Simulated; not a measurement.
# Phonons of Sr₃SnO with LDA and PBEsol

Sr₃SnO (space group Pm3̄m, No. 221). Each set was computed at the lattice constants that its functional gives at zero pressure. Both runs share their settings: phonons by linear response on a 2 × 2 × 2 mesh of wavevectors (a plane-wave cutoff of 420 eV and 8 × 8 × 8 k-points).

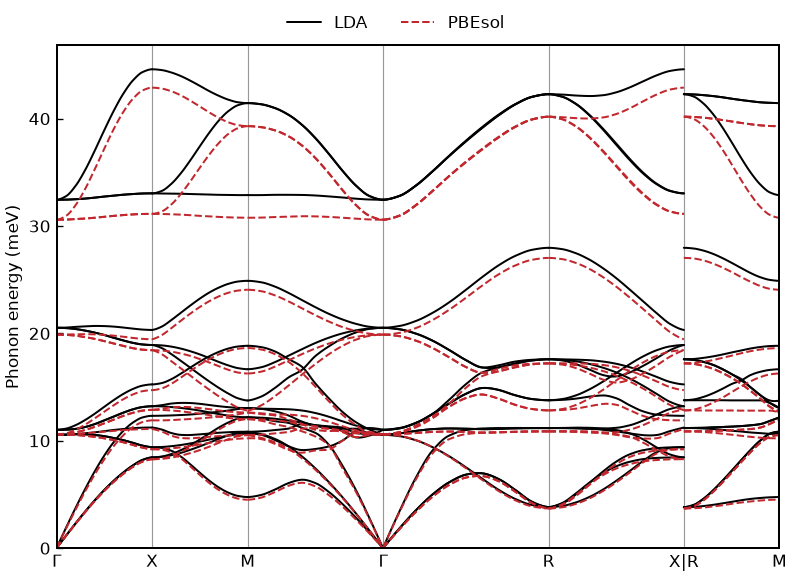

```
functional  lattice constants  highest frequency on the path
       LDA        a = 5.025 Å                       44.6 meV
    PBEsol        a = 5.092 Å                       42.9 meV
```

The larger the cell, the lower the top of the spectrum: from LDA to PBEsol the volume grows by 4.1 % and the highest frequency falls by 3.8 %. At X the lowest branch lies at 8.5 meV (LDA) and 8.3 meV (PBEsol).

Run times and hardware (DFPT phonons, Sr3SnO, 5 atoms, k-mesh 8×8×8, cutoff 420 eV, q-mesh 2×2×2), on shared hosts:

| level | hardware | wall time |
| --- | --- | --- |
| LDA | 4 threads of Intel Xeon at 2.50GHz (Skylake/Cascade Lake) | 9.7 min |
| PBEsol | 4 threads of Arm Neoverse V2 | 4.5 min |
